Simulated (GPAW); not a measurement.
# Energy-loss spectra of Cd at finite momentum

What would EELS show for Cd at finite q?

Main program and level: GPAW 26.7.0; DFT, PBE, plane-wave PAW (GPAW data sets), scalar-relativistic, RPA, finite momentum transfer.

## (1) The structure

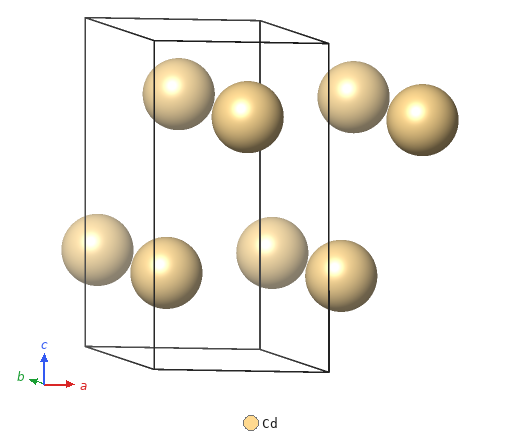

The cell as given, slightly off an axis (cadmium orange). 2×2×1 cells are drawn.

Coordinates:

```xyz
2
Lattice="2.9789 0.0000 0.0000 -1.4894 2.5798 0.0000 0.0000 0.0000 5.6177" Properties=species:S:1:pos:R:3 pbc="T T T"
Cd    1.4894    0.8599    4.2132
Cd    0.0000    1.7199    1.4044
```

## (2) Bands for the response

The response needs many more empty bands than the density does.

This step: DFT, PBE, plane-wave PAW (GPAW data sets), scalar-relativistic, bands at fixed density (GPAW 26.7.0).

Input file nscf.py:

```python
from ase.dft.bandgap import bandgap
from gpaw import GPAW, FermiDirac

calc = GPAW('gs.gpw').fixed_density(kpts={'size': (18, 18, 8), 'gamma': True}, nbands=51, convergence={'bands': 45},
                                    occupations=FermiDirac(0.05), txt='nscf.txt')
print('gap (eV)', bandgap(calc, output=None)[0])
print('direct gap (eV)', bandgap(calc, direct=True, output=None)[0])
print('top band over the Fermi level (eV)', min(calc.get_eigenvalues(kpt=k)[44] for k in range(len(calc.get_ibz_k_points()))) - calc.get_fermi_level())
calc.write('full.gpw', mode='all')
```

Launch:

```console
$ OMP_NUM_THREADS=1 python nscf.py
```

Numbers of over 12 decimals in the logs are rounded to 6 here.

The program printed:

```text
Diagonalizing LCAO Hamiltonian
Converting LCAO to pw mode
convergence criteria:
- Maximum integral of absolute [eigenst]ate change: 4e-08 eV^2 / valence electron
maximum number of iterations: 150

SCF iterations
|iter     |      energy | eigst |  dens |
|iter:   1||             | +3.66 |       |
|iter:   2||             | +2.31 |       |
|iter:   3||             | +1.29 |       |
[...]
|iter:  15||             | -6.83 |       |
|iter:  16||             | -7.31 |       |
|iter:  17||             | -7.66c|       |
SCF steps: 17
  __  _  _
 | _ |_)|_||  |
 |__||  | ||/\| - 26.7.0

Versions:
  Python: 3.12.14
  ASE:    3.29.0
  Numpy:  2.5.5
  Scipy:  1.18.1
  Libxc:  7.0.0

Input parameters:
  mode=PW(ecut=500.0),
  convergence={'bands': 45},
  gpts=array([16, 16, 30]),
  kpts=MonkhorstPack(size=(18, 18, 8), gamma=True),
  maxiter=150,
  nbands=51,
  occupations=Occupations(name='fermi-dirac', width=0.05, fixmagmom=False),
  parallel={},
  xc=XC(name='PBE')

--- standard output ---
gap (eV) 0.0
direct gap (eV) 0.0
top band over the Fermi level (eV) 37.380200
```

Elapsed: 6.1 min, on 1 thread of Arm Neoverse V1, shared host; peak memory 0.43 GiB.

## (3) Loss at finite momentum

The inverse dielectric function at finite momentum is what electrons and inelastic X-rays measure.

This step: DFT, PBE, plane-wave PAW (GPAW data sets), scalar-relativistic, RPA, finite momentum transfer (GPAW 26.7.0).

Input file eels.py:

```python
import numpy as np
from gpaw.response.df import DielectricFunction

df = DielectricFunction('full.gpw', frequencies={'type': 'nonlinear', 'domega0': 0.03, 'omega2': 8},
                        ecut=50,
                        eta=0.15,
                        nbands=45,
                        txt='df.txt')
for i, q_c in enumerate([[0.0555555556, 0.0000000000, 0.0000000000], [0.1666666667, 0.0000000000, 0.0000000000], [0.2222222222, 0.0000000000, 0.0000000000], [0.2777777778, 0.0000000000, 0.0000000000], [0.3333333333, 0.0000000000, 0.0000000000], [0.4444444444, 0.0000000000, 0.0000000000]]):
    df.get_eels_spectrum(xc='RPA', q_c=np.array(q_c), filename=f'eels_{i}.csv')
```

Launch:

```console
$ OMP_NUM_THREADS=1 python eels.py
```

The program printed:

```text
Using integrator: PointIntegrator
NonLinearFrequencyDescriptor(from 0.000 to 55.235 eV, 478 points)
Nonperiodic BCs:  [False False False]
Using integrator: PointIntegrator
NonLinearFrequencyDescriptor(from 0.000 to 55.235 eV, 478 points)
Nonperiodic BCs:  [False False False]
Using integrator: PointIntegrator

Calculating chi0 body with:
    Ground state adapter containing:
    Number of spins: 1
    Number of kpoints: 2592
    Number of irreducible kpoints: 266
    Number of completely occupied states: 10
    Number of partially occupied states: 14

    Linear response parametrization:
    q_c: [0.0555555556, 0.0, 0.0]
    Number of frequency points: 478
    Planewave cutoff: 50.0
    Number of bands: 45
    Number of planewaves: 37
    Broadening (eta): 0.15

Integrating chi0 body.

Symmetries of q_c:
    Direct symmetries (Uq -> q): 2
    Indirect symmetries (TUq -> q): 0
In total 2 allowed symmetries.

1368 groups of equivalent kpoints. 47.222222% reduction.

Integral kind: spectral function
```

Wall time 8.3 min (1 thread); peak memory 0.24 GiB.

This step gave:

- centre of weight of the strongest loss peak in the window: 8.404 eV

The loss function −Im 1/ε(q,E) has structure finer than the step of the table below, so its rows give means over 2.5 eV, whole bins alone (the curve runs from 0 to 36 eV). Peaks (eV: height): q = 0.14 Å⁻¹ 8.39: 2.58, 18.50: 0.956, 24.19: 0.736; q = 0.41 Å⁻¹ 8.89: 1.35, 12.02: 1.11, 18.62: 0.910, 24.19: 0.718; q = 0.54 Å⁻¹ 12.10: 1.19, 18.74: 0.909, 24.19: 0.691; q = 0.68 Å⁻¹ 12.59: 1.27, 18.27: 0.923, 24.19: 0.670; q = 0.81 Å⁻¹ 13.25: 1.32, 18.39: 0.951, 24.35: 0.636.

The momentum lies along (0.87, 0.50, 0.00); sum at mesh points, not converged in k. The loss function −Im 1/ε(q,E) by energy loss; means over each step:

| energy loss (eV) | q = 0.14 Å⁻¹ | q = 0.41 Å⁻¹ | q = 0.54 Å⁻¹ | q = 0.68 Å⁻¹ | q = 0.81 Å⁻¹ | q = 1.08 Å⁻¹ |
| --- | --- | --- | --- | --- | --- | --- |
| 2.5 | 0.0159 | 0.0373 | 0.0480 | 0.0541 | 0.0559 | 0.0495 |
| 5.0 | 0.0478 | 0.0512 | 0.0807 | 0.100 | 0.109 | 0.108 |
| 7.5 | 0.835 | 0.330 | 0.157 | 0.162 | 0.169 | 0.152 |
| 10.0 | 0.963 | 1.08 | 0.904 | 0.507 | 0.291 | 0.248 |
| 12.5 | 0.936 | 1.02 | 1.09 | 1.14 | 0.923 | 0.415 |
| 15.0 | 0.688 | 0.730 | 0.777 | 0.854 | 0.989 | 0.683 |
| 17.5 | 0.785 | 0.777 | 0.777 | 0.798 | 0.837 | 1.10 |
| 20.0 | 0.643 | 0.642 | 0.645 | 0.654 | 0.668 | 0.748 |
| 22.5 | 0.533 | 0.535 | 0.536 | 0.533 | 0.529 | 0.535 |
| 25.0 | 0.656 | 0.641 | 0.626 | 0.607 | 0.584 | 0.550 |
| 27.5 | 0.507 | 0.498 | 0.490 | 0.478 | 0.466 | 0.442 |
| 30.0 | 0.462 | 0.454 | 0.445 | 0.436 | 0.427 | 0.402 |
| 32.5 | 0.510 | 0.492 | 0.479 | 0.462 | 0.443 | 0.404 |

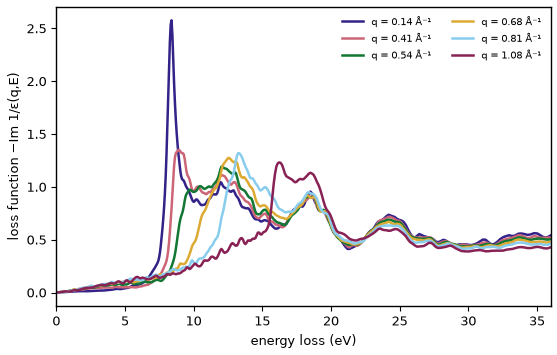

Loss function −Im 1/ε(q,E) against energy loss.

## (4) What came out

- centre of weight of the strongest loss peak in the window (loss at finite momentum, q = 0.14 per Å): 8.40 eV

What this shows: At q = 0.14 Å⁻¹ the loss function has distinct maxima near 8.4 eV, 12.0 eV, 18.5 eV and 24.2 eV. Heights and fine structure depend on the k-mesh and the broadening typed. The window ends at 36 eV, and stronger loss can lie above it. 

[Machine, clock and banner lines and Python warnings are left out of the logs.]

[Logs are printed without paths, hosts, clocks, repeated set-up lines and the standing remarks that a program may print on its own settings, such as how far it seeks lower states.]

[Hosts, paths, dates, database ids (printed as entryN), source tags and the programs' standing remarks are cut or masked in the printed files.]
